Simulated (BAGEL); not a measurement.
# PBE0/aug-cc-pVTZ (density fitting with qzvpp-jkfit) run of PH3 (phosphine)

Aim: the energy change on altering one bond length of PH3 (phosphine) at PBE0/aug-cc-pVTZ (density fitting with qzvpp-jkfit), from 2 runs. 

The calculation is run with BAGEL 1.2.2.

3 further runs of the same task are left out: 1 that didn't finish, 2 set aside as unsound or not needed. Runs told in other sessions of the task aren't counted.

**Experimental background.**

NIST CCCBDB quotes, for the gas: dipole moment 0.58 D.

The results are compared with them further down.

### 1 The structure to begin with

The species is PH3 (4 atoms), meant as a singlet with charge 0. As SMILES, `P`. The shape is that of a PBE0-D4/def2-TZVP optimisation.

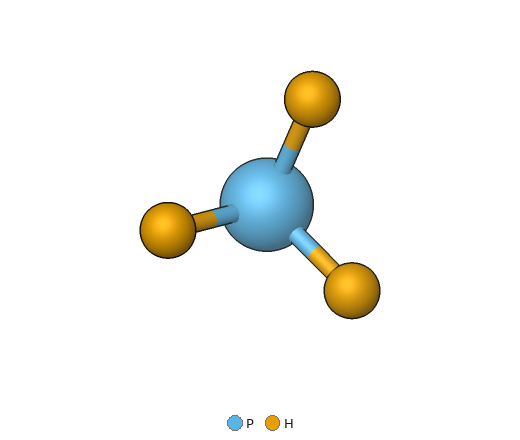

The structure, seen from a chosen angle (phosphorus blue, hydrogen amber).

### 2 The energy at PBE0/aug-cc-pVTZ (density fitting with qzvpp-jkfit)

Input file calc.json:

```json
{ "bagel": [

{
  "title": "molecule",
  "basis": "aug-cc-pvtz.json",
  "df_basis": "qzvpp-jkfit",
  "angstrom": true,
  "geometry": [
    { "atom": "P", "xyz": [       0.346000,      -0.326500,      -0.332800 ] },
    { "atom": "H", "xyz": [       0.630900,      -0.034000,       1.027000 ] },
    { "atom": "H", "xyz": [      -1.005500,      -0.663000,      -0.057200 ] },
    { "atom": "H", "xyz": [       0.028700,       1.023500,      -0.636900 ] }
  ]
},

{ "title": "ks", "xc_func": "pbe0" },

{ "title": "print", "file": "orbitals.molden", "orbitals": true }

]}
```

The basis set aug-cc-pVTZ is read from a file made from the Basis Set Exchange's data (not shown).

The run is started by

```sh
$ BAGEL_NUM_THREADS=1 BAGEL calc.json > calc.out
```

What it wrote:

```text
* using 1 threads per process

  ===============================================================
  ===============================================================

  *** Geometry ***

  { "atom" : "P", "xyz" : [      0.653845,     -0.616996,     -0.628901 ] },
  { "atom" : "H", "xyz" : [      1.192228,     -0.064251,      1.940749 ] },
  { "atom" : "H", "xyz" : [     -1.900120,     -1.252888,     -0.108092 ] },
  { "atom" : "H", "xyz" : [      0.054235,      1.934135,     -1.203567 ] },

  Number of auxiliary basis functions:      182

  Since a DF basis is specified, we compute 2- and 3-index integrals:
    o Being stored without compression. Storage requirement is 0.021 GB

  Number of basis functions:      119
  Number of electrons      :       18

    * METHOD: MOLECULE                             0.07

  *** Kohn-Sham DFT ***

    * Removing 4673 points whose weight is below 1.00e-10
    * Grid points: 54951

  === Nuclear Repulsion ===
    17.5426218416

       - DIIS with orbital gradients will be used.

  === KS iteration (pbe0 / aug-cc-pvtz.json) ===
      0       -322.31046881          0.06321135           0.20
      1       -332.34553724          0.20333783           0.21
      2       -337.51392147          0.08063246           0.22
      3       -341.19743244          0.05621500           0.21
      4       -342.98404099          0.00970312           0.21
      5       -343.01751958          0.00345422           0.22
      6       -343.01982962          0.00105202           0.21
      7       -343.02020164          0.00036464           0.21
      8       -343.02024538          0.00002960           0.20
      9       -343.02024562          0.00000139           0.22
     10       -343.02024562          0.00000023           0.21
     11       -343.02024562          0.00000007           0.20
     12       -343.02024562          0.00000003           0.20
     13       -343.02024562          0.00000000           0.20
    * SCF iteration converged.

    * Permanent dipole moment:
           (    0.155371,    -0.146658,    -0.149400) a.u.

    * METHOD: KS                                   3.22

    * METHOD: PRINT                                0.04

  ===============================================================
```

It took 3.6 s on 1 thread of Arm Neoverse V1, shared host; peak memory 0.31 GiB.

### 3 The distorted shape

Input file calc.json:

```json
{ "bagel": [

{
  "title": "molecule",
  "basis": "aug-cc-pvtz.json",
  "df_basis": "qzvpp-jkfit",
  "angstrom": true,
  "geometry": [
    { "atom": "P", "xyz": [       0.504648,      -1.001493,      -0.180752 ] },
    { "atom": "H", "xyz": [       0.789548,      -0.708993,       1.179048 ] },
    { "atom": "H", "xyz": [      -0.846852,      -1.337993,       0.094848 ] },
    { "atom": "H", "xyz": [       0.028700,       1.023500,      -0.636900 ] }
  ]
},

{
  "title": "ks",
  "xc_func": "pbe0"
},

{
  "title": "print",
  "file": "orbitals.molden",
  "orbitals": true
}

]}
```

The basis set aug-cc-pVTZ is read from a file made from the Basis Set Exchange's data (not shown).

The run is started by

```sh
$ BAGEL_NUM_THREADS=1 BAGEL calc.json > calc.out
```

What it wrote:

```text
* using 1 threads per process

  ===============================================================
  ===============================================================

  *** Geometry ***

  { "atom" : "P", "xyz" : [      0.953647,     -1.892547,     -0.341572 ] },
  { "atom" : "H", "xyz" : [      1.492029,     -1.339803,      2.228078 ] },
  { "atom" : "H", "xyz" : [     -1.600318,     -2.528440,      0.179237 ] },
  { "atom" : "H", "xyz" : [      0.054235,      1.934135,     -1.203567 ] },

  Number of auxiliary basis functions:      182

  Since a DF basis is specified, we compute 2- and 3-index integrals:
    o Being stored without compression. Storage requirement is 0.021 GB

  Number of basis functions:      119
  Number of electrons      :       18

    * METHOD: MOLECULE                             0.07

  *** Kohn-Sham DFT ***

    * Removing 4114 points whose weight is below 1.00e-10
    * Grid points: 55510

  === Nuclear Repulsion ===
    15.5691373063

       - DIIS with orbital gradients will be used.

  === KS iteration (pbe0 / aug-cc-pvtz.json) ===
      0       -322.82763337          0.05629109           0.20
      1       -332.17505887          0.19649317           0.21
      2       -337.19299119          0.07330352           0.21
      3       -340.45895469          0.05997360           0.21
      4       -342.89342676          0.00952832           0.21
      5       -342.93179996          0.00552468           0.25
      6       -342.94476559          0.00148106           0.20
      7       -342.94537481          0.00074999           0.21
      8       -342.94556636          0.00017220           0.22
      9       -342.94557943          0.00001215           0.21
     10       -342.94557952          0.00000247           0.21
     11       -342.94557952          0.00000032           0.21
     12       -342.94557952          0.00000012           0.21
     13       -342.94557952          0.00000003           0.21
     14       -342.94557952          0.00000001           0.21
     15       -342.94557952          0.00000000           0.20
    * SCF iteration converged.

    * Permanent dipole moment:
           (    0.093468,     0.182720,    -0.247061) a.u.

    * METHOD: KS                                   3.71

    * METHOD: PRINT                                0.04

  ===============================================================
```

Run time: 4.2 s. Hardware: 1 thread of Arm Neoverse V1, shared host; peak memory 0.31 GiB.

### 4 Summary of results

Level: PBE0/aug-cc-pVTZ (density fitting with qzvpp-jkfit).

| quantity | value |
| --- | --- |
| first shape: total energy | -343.02025 Eh |
| first shape: dipole moment | 0.66 D |
| first shape: HOMO energy | -7.89 eV |
| first shape: LUMO energy | -0.18 eV |
| first shape: HOMO–LUMO gap | 7.71 eV |
| distorted shape: total energy | -342.94558 Eh |
| distorted shape: dipole moment | 0.82 D |
| distorted shape: HOMO energy | -7.91 eV |
| distorted shape: LUMO energy | -2.28 eV |
| distorted shape: HOMO–LUMO gap | 5.63 eV |
| energy change with the P1–H4 bond stretched from 1.420 to 2.130 Å | 2.032 eV |

With the P1–H4 bond stretched from 1.420 to 2.130 Å the energy rises by 2.03 eV (196 kJ/mol). Experiment gives 0.58 D for the dipole moment (NIST CCCBDB), so the computed value is 0.08 D (14 %) too high.
